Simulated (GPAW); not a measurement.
# TePb: accuracy against cost in an optics calculation

Which mesh, basis and number of bands does the spectrum of TePb need?

Calculated with GPAW 26.7.0; DFT, PBE, plane-wave PAW (GPAW data sets), scalar-relativistic, RPA, optical limit.

### 1. Starting point

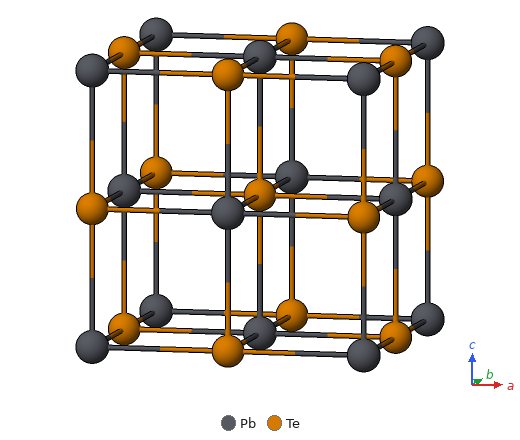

Start, viewed slightly off an axis; lead dark grey, tellurium orange. This picture shows the conventional cell, with its axes. Some periodic images of atoms are drawn too.

### 2. Ground state

First the ground state: is it a metal or has it a gap?

The input, gs.py:

```python
from ase import Atoms
from ase.dft.bandgap import bandgap
from gpaw import GPAW, PW, FermiDirac

atoms = Atoms(['Pb', 'Te'],
              cell=[[0.000000000000, 3.231000000000, 3.231000000000],
                    [3.231000000000, 0.000000000000, 3.231000000000],
                    [3.231000000000, 3.231000000000, 0.000000000000]],
              scaled_positions=[[0.000000000000, 0.000000000000, 0.000000000000],
                                [0.500000000000, 0.500000000000, 0.500000000000]],
              pbc=[True, True, True])
atoms.calc = GPAW(mode=PW(500), xc='PBE', kpts={'size': (6, 6, 6), 'gamma': True},
                  occupations=FermiDirac(0.05), maxiter=150, txt='gs.txt')
print('energy (eV)', atoms.get_potential_energy())
print('Fermi level (eV)', atoms.calc.get_fermi_level())
print('valence electrons', atoms.calc.get_number_of_electrons())
print('gap (eV)', bandgap(atoms.calc, output=None)[0])
print('direct gap (eV)', bandgap(atoms.calc, direct=True, output=None)[0])
atoms.calc.write('gs.gpw')
```

Started as:

```
$ OMP_NUM_THREADS=1 python gs.py
```

Numbers of over 12 decimals in the logs are rounded to 6 here.

The log of the run:

```text
__  _  _
 | _ |_)|_||  |
 |__||  | ||/\| - 26.7.0

Versions:
  Python: 3.12.14
  ASE:    3.29.0
  Numpy:  2.5.5
  Scipy:  1.18.1
  Libxc:  7.0.0

Input parameters:
  mode=PW(ecut=500.0),
  kpts=MonkhorstPack(size=(6, 6, 6), gamma=True),
  maxiter=150,
  occupations=Occupations(name='fermi-dirac', width=0.05, fixmagmom=False),
  xc=XC(name='PBE')

Diagonalizing LCAO Hamiltonian
Converting LCAO to pw mode

[...]
|          2 |       -11.037 |     2.000 |
|          3 |       -11.037 |     2.000 |
[...]
|         11 |         9.720 |     0.000 |
|         12 |         9.720 |     0.000 |

Gap: 0.692 eV
Transition (v -> c):
  (s=0, k=15, n=9, [0.50, 0.50, 0.50]) -> (s=0, k=15, n=10, [0.50, 0.50, 0.50])
No difference between direct/indirect transitions

--- standard output ---
energy (eV) -7.794937
Fermi level (eV) 6.043580
valence electrons 20.0
gap (eV) 0.692173
direct gap (eV) 0.692173
[key lines of the parts left out:]
Converged in 8 steps
Free energy:      -7.794952
dipole moment: (-27.310990, -27.310990, -27.310990)  # |e|*Ang
```

The job ended after 7.2 s (1 thread of Arm Neoverse V1, shared host; peak memory 0.17 GiB).

There is a gap, 0.69 eV on this mesh (points off the mesh can give less), so no carriers' term is needed.

### 3. Bands for the response

At the fixed density, many empty bands are solved on the mesh of the response, since the spectrum sums over them.

The input, nscf.py:

```python
from ase.dft.bandgap import bandgap
from gpaw import GPAW, FermiDirac

calc = GPAW('gs.gpw').fixed_density(kpts={'size': (9, 9, 9), 'gamma': True}, nbands=69, convergence={'bands': 63},
                                    occupations=FermiDirac(0.001), txt='nscf.txt')
print('gap (eV)', bandgap(calc, output=None)[0])
print('direct gap (eV)', bandgap(calc, direct=True, output=None)[0])
print('top band over the Fermi level (eV)', min(calc.get_eigenvalues(kpt=k)[62] for k in range(len(calc.get_ibz_k_points()))) - calc.get_fermi_level())
calc.write('full.gpw', mode='all')
```

Started as:

```
$ OMP_NUM_THREADS=1 python nscf.py
```

The log of the run:

```text
Diagonalizing LCAO Hamiltonian
Converting LCAO to pw mode
convergence criteria:
- Maximum integral of absolute [eigenst]ate change: 4e-08 eV^2 / valence electron
maximum number of iterations: 150

SCF iterations
|iter     |      energy | eigst |  dens |
|iter:   1||             | +3.98 |       |
|iter:   2||             | +2.75 |       |
|iter:   3||             | +1.65 |       |
[...]
|iter:  22||             | -6.89 |       |
|iter:  23||             | -7.23 |       |
|iter:  24||             | -7.49c|       |
SCF steps: 24
  __  _  _
 | _ |_)|_||  |
 |__||  | ||/\| - 26.7.0

Versions:
  Python: 3.12.14
  ASE:    3.29.0
  Numpy:  2.5.5
  Scipy:  1.18.1
  Libxc:  7.0.0

Input parameters:
  mode=PW(ecut=500.0),
  convergence={'bands': 63},
  gpts=array([24, 24, 24]),
  kpts=MonkhorstPack(size=(9, 9, 9), gamma=True),
  maxiter=150,
  nbands=69,
  occupations=Occupations(name='fermi-dirac', width=0.001, fixmagmom=False),
  parallel={},
  xc=XC(name='PBE')

--- standard output ---
gap (eV) 0.875650
direct gap (eV) 0.875650
top band over the Fermi level (eV) 37.095509
```

It took 2.6 min on 1 thread; peak memory 0.25 GiB.

### 4. Dielectric function, RPA

Local fields let the induced charge screen the field inside the cell, which as a rule lowers ε, most along directions where the density is uneven.

The input, df.py:

```python
from gpaw.response.df import DielectricFunction

df = DielectricFunction('full.gpw', frequencies={'type': 'nonlinear', 'domega0': 0.03, 'omega2': 8},
                        ecut=60,
                        eta=0.15,
                        nbands=63,
                        txt='df.txt')
for direction in ['x']:
    df.get_dielectric_function(xc='RPA', direction=direction, filename=f'df_{direction}.csv')
```

Started as:

```
$ OMP_NUM_THREADS=1 python df.py
```

The log of the run:

```text
Using integrator: PointIntegrator
NonLinearFrequencyDescriptor(from 0.000 to 60.499 eV, 489 points)
Nonperiodic BCs:  [False False False]
Using integrator: PointIntegrator
NonLinearFrequencyDescriptor(from 0.000 to 60.499 eV, 489 points)
Nonperiodic BCs:  [False False False]

Calculating chi0 body with:
    Ground state adapter containing:
    Number of spins: 1
    Number of kpoints: 729
    Number of irreducible kpoints: 35
    Number of completely occupied states: 10
    Number of partially occupied states: 10

    Linear response parametrization:
    q_c: [0.0, 0.0, 0.0]
[...]
Calculating chi0 optical extensions with:
    Ground state adapter containing:
    Number of spins: 1
    Number of kpoints: 729
    Number of irreducible kpoints: 35
    Number of completely occupied states: 10
    Number of partially occupied states: 10

    Linear response parametrization:
    Number of frequency points: 489
    Planewave cutoff: 60.0
    Number of bands: 63
    Number of planewaves: 65
    Broadening (eta): 0.15
Integrating chi0 head and wings.

Symmetries of q_c:
    Direct symmetries (Uq -> q): 48
    Indirect symmetries (TUq -> q): 0
In total 48 allowed symmetries.

35 groups of equivalent kpoints. 95.198903% reduction.

Integral kind: spectral function wings
```

Elapsed: 15 s, on 1 thread; peak memory 0.35 GiB.

The Im ε, E ∥ x has structure finer than the step of the table below, so its rows give means over 1 eV, whole bins alone (the curve runs from 0 to 15.0 eV). Peaks (eV: height): 1.9: 64.3.

Sum at mesh points, not converged in k; values under the direct gap are tails of Lorentzian lines. The Im ε, E ∥ x by photon energy; means over each step:

```
photon energy (eV)  Im ε, E ∥ x
                 1         8.85
                 2         46.2
                 3         14.4
                 4         4.70
                 5         2.26
                 6         2.96
                 7         3.48
                 8         2.09
                 9         1.49
                10         1.24
                11        0.961
                12        0.712
                13        0.540
                14        0.410
```

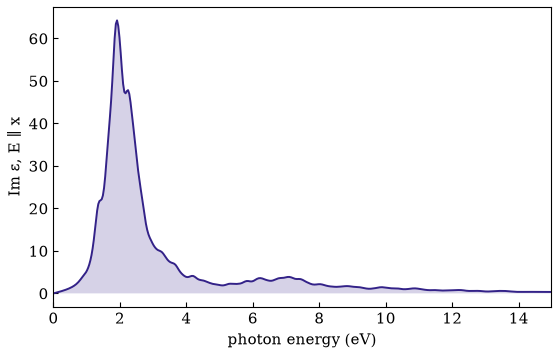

Im ε, E ∥ x, plotted against photon energy.

### 5. K-mesh of the sum at mesh points

A plain sum over mesh points converges slowly, because sharp features of the joint density of states are sampled at few places.

df.py: that of step 4 with these lines changed.

```diff
@@ -5,3 +5,3 @@
                         eta=0.15,
-                        nbands=63,
+                        nbands=43,
                         txt='df.txt')
```

Each run of this series follows a band step on its own mesh, and only the first axis is run.

| k-mesh of the sum at mesh points | electronic dielectric constant ε∞, mean over x, y and z (by symmetry where fewer were run) | against the last (%) | curve against the last (%) | time | memory (GiB) |
| --- | --- | --- | --- | --- | --- |
| 4×4×4 | 41.05 | +52.16 | 45.3 | 24 s | 0.33 |
| 5×5×5 | 27.54 | +2.08 | 27.8 | 29 s | 0.33 |
| 7×7×7 | 26.59 | -1.41 | 16.3 | 53 s | 0.33 |
| 9×9×9 | 26.98 | +0.00 | 0.0 | 2.9 min | 0.35 |

The curve's departure is the area between Im ε of a run and of the last, over the area under the last, as far as both reach. Times are for 1 thread of Arm Neoverse V1, shared host, the bands' step included.

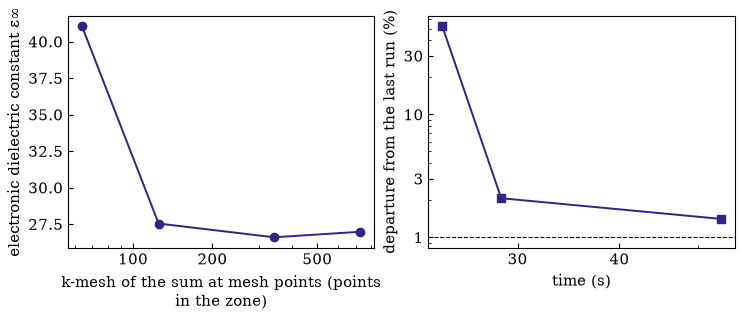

The result against the k-mesh of the sum at mesh points, and its departure from the last run against time; the dashed line marks 1 %.

The Im ε has structure finer than the step of the table below, so its rows give means over 1 eV, whole bins alone (the curve runs from 0 to 15.0 eV). Peaks (eV: height): 4×4×4 1.2: 68.7, 2.1: 50.1; 7×7×7 2.1: 57.9; 9×9×9 1.9: 64.3.

The runs together. Im ε against photon energy; means over each step:

| photon energy (eV) | 4×4×4 | 7×7×7 | 9×9×9 |
| --- | --- | --- | --- |
| 1 | 31.1 | 10.0 | 8.85 |
| 2 | 40.6 | 42.3 | 46.2 |
| 3 | 16.3 | 16.4 | 14.4 |
| 4 | 4.60 | 4.11 | 4.70 |
| 5 | 2.12 | 2.62 | 2.26 |
| 6 | 2.75 | 2.68 | 2.96 |
| 7 | 3.24 | 3.50 | 3.48 |
| 8 | 2.73 | 2.19 | 2.09 |
| 9 | 1.11 | 1.41 | 1.49 |
| 10 | 1.26 | 1.29 | 1.24 |
| 11 | 0.989 | 1.00 | 0.961 |
| 12 | 0.594 | 0.627 | 0.712 |
| 13 | 0.704 | 0.595 | 0.540 |
| 14 | 0.380 | 0.438 | 0.410 |

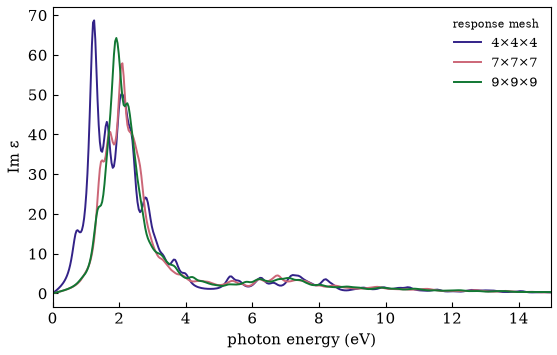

Im ε against photon energy.

The last two runs still differ by 1.4 %, so the k-mesh of the sum at mesh points isn't converged to 1 % within this series. The curve still moves by 16 % between the last two runs.

### 6. Number of bands

Each empty band adds transitions at higher energy and a little to the static response.

df.py: that of step 5 with these lines changed.

```diff
@@ -5,3 +5,3 @@
                         eta=0.15,
-                        nbands=43,
+                        nbands=14,
                         txt='df.txt')
```

The other runs of the series differ from it in this setting alone.

```
number of bands  electronic dielectric constant ε∞, mean over x, y and z (by symmetry where fewer were run)  against the last (%)     time  memory (GiB)
       14 bands                                                                                       26.66                 -1.15  2.7 min          0.31
       18 bands                                                                                       26.81                 -0.60  2.7 min          0.32
       26 bands                                                                                       26.88                 -0.36  2.7 min          0.32
       42 bands                                                                                       26.94                 -0.14  2.8 min          0.34
       63 bands                                                                                       26.98                 +0.00  2.9 min          0.35
```

Times are for 1 thread of Arm Neoverse V1, shared host, the bands' step included.

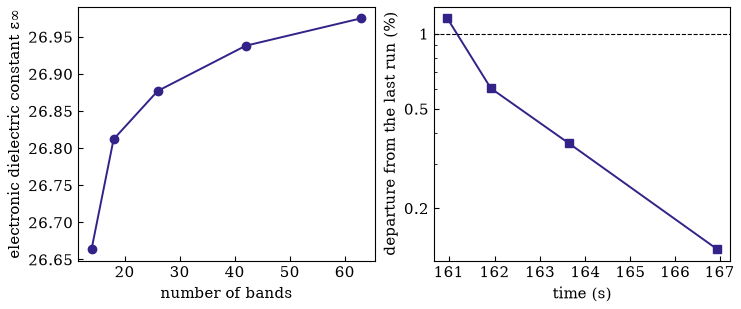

The result against the number of bands, and its departure from the last run against time; the dashed line marks 1 %.

The runs together. Table of Im ε by photon energy; read off at these points:

| photon energy (eV) | 14 bands | 26 bands | 63 bands |
| --- | --- | --- | --- |
| 0.00 | 0 | 0 | 0 |
| 0.20 | 0.427 | 0.428 | 0.431 |
| 0.40 | 0.936 | 0.939 | 0.945 |
| 0.60 | 1.68 | 1.69 | 1.70 |
| 0.80 | 3.11 | 3.12 | 3.14 |
| 1.00 | 5.24 | 5.25 | 5.29 |
| 1.20 | 11.7 | 11.8 | 11.9 |
| 1.40 | 21.6 | 21.7 | 21.8 |
| 1.60 | 31.3 | 31.6 | 31.9 |
| 1.80 | 53.5 | 54.1 | 54.5 |
| 1.91 | 63.3 | 63.9 | 64.2 |
| 2.00 | 58.2 | 58.6 | 58.8 |
| 2.20 | 47.1 | 47.4 | 47.5 |
| 2.40 | 39.8 | 39.4 | 39.4 |
| 2.60 | 26.4 | 26.0 | 25.9 |
| 2.80 | 16.1 | 15.8 | 15.7 |
| 3.00 | 11.8 | 11.5 | 11.5 |
| 3.20 | 10.2 | 10.0 | 9.99 |
| 3.40 | 8.42 | 8.27 | 8.24 |
| 3.60 | 7.29 | 7.11 | 7.09 |
| 3.80 | 5.45 | 5.22 | 5.20 |
| 4.00 | 4.08 | 3.89 | 3.88 |

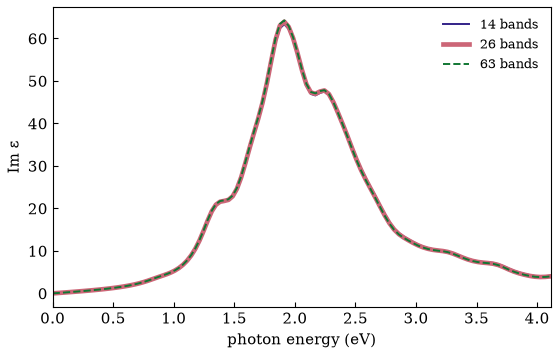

Im ε, plotted against photon energy.

From 18 bands on, the result stays within 1 % of the last run, at 94 % of its time.

### 7. Local-field cutoff

This series holds local fields. The dielectric matrix grows with this cutoff, and its cost grows faster.

The input, df.py:

```python
from gpaw.response.df import DielectricFunction

df = DielectricFunction('full.gpw', frequencies={'type': 'nonlinear', 'domega0': 0.03, 'omega2': 8},
                        ecut=10,
                        eta=0.15,
                        nbands=63,
                        txt='df.txt')
for direction in ['x']:
    df.get_dielectric_function(xc='RPA', direction=direction, filename=f'df_{direction}.csv')
```

The other runs of the series differ from it in this setting alone.

```csv
local-field cutoff,"electronic dielectric constant ε∞, mean over x, y and z (by symmetry where fewer were run)",against the last (%),curve against the last (%),time,memory (GiB)
10 eV,29.18,+8.44,10.5,2.8 min,0.26
20 eV,28.1,+4.44,5.6,2.8 min,0.26
40 eV,27,+0.34,0.4,2.9 min,0.31
60 eV,26.98,+0.25,0.3,2.9 min,0.35
100 eV,26.92,+0.05,0.1,3 min,0.88
150 eV,26.91,+0.00,0.0,3.2 min,2
```

Times are for 1 thread of Arm Neoverse V1, shared host, the bands' step included.

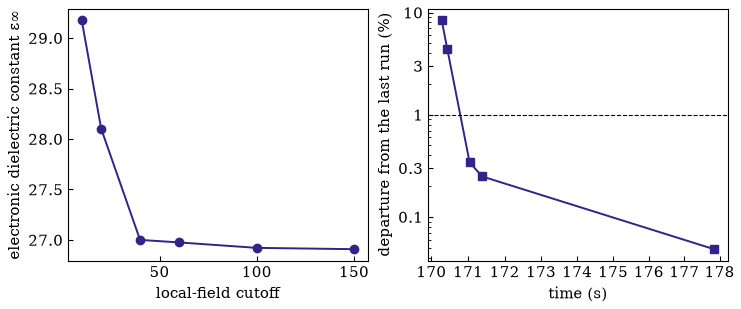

The result against the local-field cutoff, and its departure from the last run against time; the dashed line marks 1 %.

The Im ε has structure finer than the step of the table below, so its rows give means over 1 eV, whole bins alone (the curve runs from 0 to 15.0 eV). Peaks (eV: height): 10 eV 1.9: 71.4; 60 eV 1.9: 64.3; 150 eV 1.9: 64.0.

The runs together. The Im ε by photon energy; means over each step:

```csv
photon energy (eV),10 eV,60 eV,150 eV
1,9.85,8.85,8.82
2,50.2,46.2,46.0
3,14.0,14.4,14.4
4,4.66,4.70,4.70
5,2.53,2.26,2.26
6,4.09,2.96,2.96
7,4.54,3.48,3.48
8,2.33,2.09,2.10
9,1.88,1.49,1.50
10,1.54,1.24,1.24
11,1.02,0.961,0.963
12,0.761,0.712,0.713
13,0.580,0.540,0.541
14,0.426,0.410,0.411
```

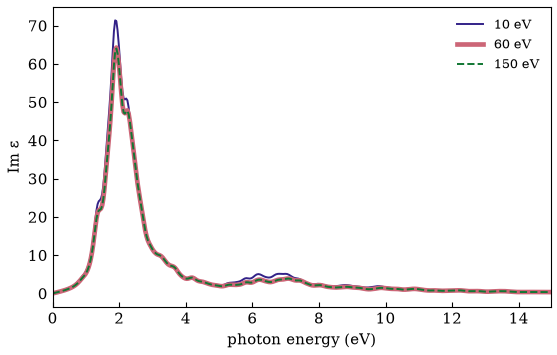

Im ε against photon energy.

From 40 eV on, the result stays within 1 % of the last run, at 88 % of its time. The whole curve is within 5 % from 40 eV on. The first run holds no local fields at all, since the cutoff lies under the shortest reciprocal vector.

### 8. Summary of results

```yaml
k_mesh_of_the_sum_at_mesh_points: not converged (26.98, 2.9 min)
number_of_bands: 18 bands (26.81, 2.7 min)
local_field_cutoff: 40 eV (27, 2.9 min)
```

In words: Settings that hold the static response within 1 %: local-field cutoff: 40 eV; number of bands: 18 bands. Not converged here: k-mesh of the sum at mesh points. The static response is most sensitive to the k-mesh of the sum at mesh points, where the cheapest run is off by 52.2 %. For the whole curve within 5 %: local-field cutoff: 40 eV. Converging each setting alone doesn't prove that they hold together. Convergence concerns the numerics only. Excitons and phonon-assisted transitions are missing; PBE gaps are as a rule too small, which pulls the onset down and ε∞ up, while the missing spin-orbit coupling works the other way with such heavy atoms. Spin-orbit coupling is left out although heavy atoms are present. In the base run the sum runs over mesh points 0.19 Å⁻¹ apart with no interpolation, so peaks are partly noise of the mesh; over so small a direct gap single mesh points weigh heavily, so ε∞, n and their changes from run to run can be far off.

[Machine, clock and banner lines and Python warnings are left out of the logs.]

[Logs are printed without paths, hosts, clocks, repeated set-up lines and the standing remarks that a program may print on its own settings, such as how far it seeks lower states.]

[Hosts, paths, dates, database ids (printed as entryN), source tags and the programs' standing remarks are cut or masked in the printed files.]
